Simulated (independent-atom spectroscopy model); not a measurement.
**Zr5Pt3: what X-rays and electrons would show**

What would one expect for Zr5Pt3? Wanted: its fluorescence spectrum, its electron mean free paths, its thin-foil X-ray spectrum and its core-loss edges.

Program: independent-atom spectroscopy model, version 2. Model: independent atoms, textbook formulas over atomic cross sections; no chemical shifts or fine structure; level and line energies, yields and scattering factors come from tables. All values are calculated, but those marked as tabulated.

## Step 1: Composition and density

* formula: Zr5Pt3
* density: 10.701 g/cm³ (from a DFT-relaxed cell)
* molar mass: 1041.37 g/mol
* atoms per volume: 49.5 per nm³

```tsv
element	atoms (%)	mass (%)
Zr	62.5	43.8
Pt	37.5	56.2
```

## Step 2: X-ray fluorescence of a thick sample

Model: primary fluorescence of a thick sample under monochromatic X-rays (Sherman equation, cascade cross sections of xraylib); no secondary enhancement or detector response; lines over 1 keV and 0.3 percent, close pairs merged; depth is the 1/e depth of the way in and out.

Given to the script:

```json
{
  "elements": ["Zr", "Pt"],
  "counts": [5, 3],
  "density": 10.701,
  "photon_energy": 22.163,
  "incidence_angle": 60,
  "take_off_angle": 40
}
```

Units: density in g/cm³, photon_energy in keV, incidence_angle in degrees, take_off_angle in degrees.

Values from the result record (blanks as "-"):

```text
status: converged
line_element: ["Zr", "Pt", "Zr", "Pt", "Pt", "Pt", "Pt", "Pt", "Pt", "Pt", "Pt", "Pt", "Pt", "Pt", "Pt", "Pt", "Zr", "Zr", "Zr", "Zr"]
line_name: ["La1+2", "Ma1+2", "Lb1", "Mb", "Ll", "La2", "La1", "Ln", "Lb6", "Lb4", "Lb1", "Lb3", "Lb2+15", "Lg1", "Lg2", "Lg3", "Ka2", "Ka1", "Kb1+3", "Kb2"]
line_energy [keV]: [2.0421, 2.0498, 2.1243, 2.127, 8.2662, 9.3623, 9.4427, 9.975, 10.84, 10.854, 11.071, 11.235, 11.248, 12.942, 13.273, 13.361, 15.691, 15.775, 17.662, 17.969]
line_intensity [% of strongest]: [0.78971, 0.85464, 0.36405, 0.43417, 1.375, 3.6092, 32.327, 0.61839, 0.55485, 3.0086, 27.445, 3.7438, 9.0264, 4.4581, 0.68245, 0.71749, 51.757, 100.0, 29.98, 4.4059]
line_depth [um]: [0.62539, 0.63054, 0.63813, 0.62766, 3.0125, 3.8473, 3.9095, 4.3226, 4.9986, 5.0092, 5.1775, 5.3038, 5.3138, 4.3093, 4.514, 3.7657, 4.593, 4.6361, 5.5851, 5.7355]
```

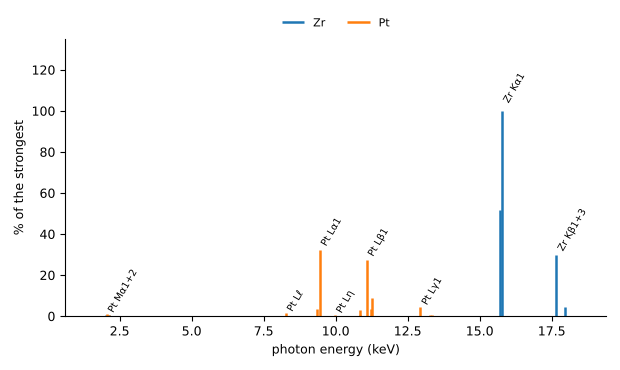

Stick spectrum (XRF); heights are relative areas.

## Step 3: How far electrons travel

Model: electron mean free paths: inelastic by TPP-2M with the stated gap parameter, elastic and transport from Dirac partial-wave cross sections of free atoms, attenuation length as the inelastic path times 1 - 0.738 albedo.

Given to the script:

```json
{
  "elements": ["Zr", "Pt"],
  "counts": [5, 3],
  "density": 10.701,
  "electron_energy": [100.0, 700.0, 1000.0, 1040.0, 2000.0, 3000.0, 4680.0, 8000.0],
  "valence_electrons": 50,
  "tpp_gap_parameter": 0.0
}
```

Units: density in g/cm³, electron_energy in eV, tpp_gap_parameter in eV.

Values from the result record (blanks as "-"):

```text
status: converged
inelastic [nm]: [0.49089, 1.3567, 1.7576, 1.8095, 2.9849, 4.1185, 5.9086, 9.2118]
elastic [nm]: [0.19124, 0.60017, 0.72233, 0.73749, 1.0477, 1.3178, 1.7121, 2.384]
transport [nm]: [0.8872, 2.6838, 3.7246, 3.8847, 8.0542, 13.442, 24.536, 52.797]
albedo: [0.35621, 0.33578, 0.3206, 0.31779, 0.27039, 0.23453, 0.19407, 0.14856]
attenuation_length [nm]: [0.36184, 1.0205, 1.3418, 1.3852, 2.3893, 3.4056, 5.0623, 8.2019]
plasmon_energy [eV]: 20.644
```

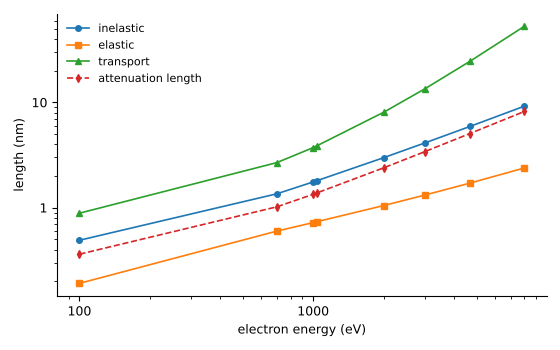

Mean free paths and the attenuation length against electron energy.

## Step 4: X-ray lines from a thin foil

Model: thin-foil X-ray emission: photons = atoms x relativistic binary-encounter-Bethe cross section (averaged denominator) with Coster-Kronig feeding x tabulated yield and branching; no absorption or detector response; main K, L (from Ca) and M (from Gd) lines over 0.5 percent, close pairs merged.

Given to the script:

```json
{
  "elements": ["Zr", "Pt"],
  "counts": [5, 3],
  "density": 10.701,
  "beam_energy": 120.0,
  "range_end": 40
}
```

Units: density in g/cm³, beam_energy in keV, range_end in keV.

Values from the result record (blanks as "-"):

```text
status: converged
line_element: ["Zr", "Zr", "Zr", "Pt", "Zr", "Pt", "Zr", "Zr", "Zr", "Zr", "Zr", "Pt", "Pt", "Pt", "Pt", "Pt", "Pt", "Pt", "Pt", "Pt", "Pt", "Pt", "Pt", "Zr", "Zr", "Zr", "Zr"]
line_name: ["Ll", "Ln", "La1+2", "Ma1+2", "Lb1", "Mb", "Lb6", "Lb3+4", "Lb2+15", "Lg1", "Lg2+3", "Ll", "La2", "La1", "Ln", "Lb6", "Lb4", "Lb1", "Lb3", "Lb2+15", "Lg1", "Lg2", "Lg3", "Ka2", "Ka1", "Kb1+3", "Kb2"]
line_energy [keV]: [1.792, 1.8764, 2.0421, 2.0498, 2.1243, 2.127, 2.171, 2.1961, 2.2193, 2.3037, 2.5029, 8.2662, 9.3623, 9.4427, 9.975, 10.84, 10.854, 11.071, 11.235, 11.248, 12.942, 13.273, 13.361, 15.691, 15.775, 17.662, 17.969]
line_intensity [% of strongest]: [3.8771, 1.353, 100.0, 88.92, 41.25, 41.375, 0.62708, 6.5546, 1.2138, 0.50603, 0.9539, 2.5566, 5.2548, 46.318, 0.50292, 0.62175, 2.3955, 18.634, 2.8154, 9.5148, 3.6369, 0.603, 0.75992, 15.035, 28.779, 7.1621, 1.0249]
```

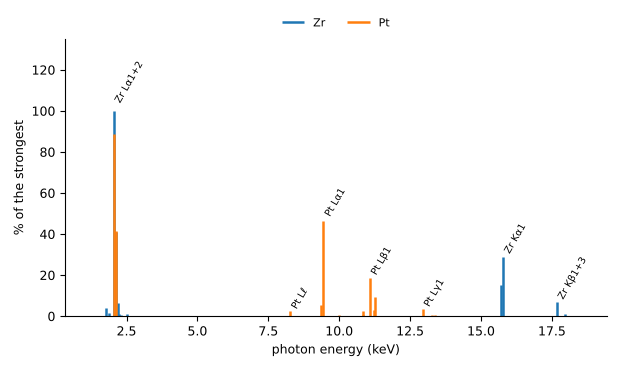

Stick spectrum (EDX), without widths or background.

## Step 5: Energy-loss signals

Model: core-loss signal of a thin specimen = atoms x partial cross section (first Born, Dirac-Hartree-Slater continuum), each subshell from its own tabulated edge; single scattering, no white lines; K, p, d and f edges from 35 to 3200 eV, the lower partner alone where a pair is split widely.

Given to the script:

```json
{
  "elements": ["Zr", "Pt"],
  "counts": [5, 3],
  "density": 10.701,
  "beam_energy": 80,
  "collection_angle": 20,
  "window": 100
}
```

Units: density in g/cm³, beam_energy in keV, collection_angle in mrad, window in eV.

Values from the result record (blanks as "-"):

```text
status: converged
edge_element: ["Pt", "Pt", "Zr", "Pt", "Zr", "Pt", "Pt", "Zr"]
edge_name: ["O23", "N67", "M45", "N45", "M23", "N3", "M5", "L3"]
edge_energy [eV]: [51.7, 71.2, 178.8, 314.6, 329.8, 519.4, 2122.0, 2223.0]
edge_cross_section [b]: [155340.0, 54953.0, 63965.0, 3865.0, 6419.2, 1154.6, 151.89, 96.708]
edge_signal [% of strongest]: [100.0, 35.377, 68.63, 2.4881, 6.8875, 0.74327, 0.09778, 0.10376]
```

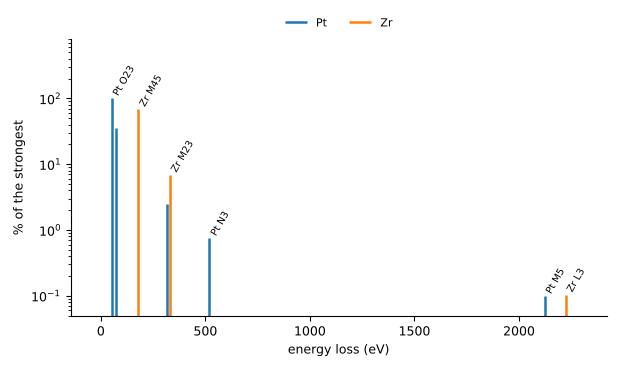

Stick spectrum (EELS); heights are relative areas.

## Step 6: Summary of results

| quantity | value |
| --- | --- |
| strongest fluorescence line | Zr Kα1, 15.78 keV |
| depth of that line | 4.64 μm |
| inelastic path at 1000 eV | 1.76 nm |
| attenuation length there | 1.34 nm |
| free-electron plasmon energy | 20.6 eV |
| strongest thin-foil line | Zr Lα1+2, 2.042 keV |
| strongest loss edge | Pt O23, 51.70 eV |

**Reading.** In the fluorescence the strongest is Zr Kα1 at 15.78 keV; Zr gives 68 % of the summed signal with 62 % of the atoms. Three attenuation lengths at 1000 eV make 4.0 nm, the depth that gives 95 % of the signal at normal exit. Above that the inelastic path grows about as energy to the power 0.80. In the thin-foil spectrum the strongest is Zr Lα1+2 at 2.042 keV; Pt gives 52 % of the summed signal with 38 % of the atoms. Pt Mα1+2 follows closely at 89 %. Zr Lα1+2 and Pt Mα1+2 lie only 7.7 eV apart and may overlap, as may others. In the loss spectrum the strongest is Pt O23 at 51.70 eV; Pt gives 65 % of the summed signal with 38 % of the atoms. Pt N45 and Zr M23 lie only 15 eV apart and may overlap. These are estimates from free-atom data; close to edges a real sample differs.
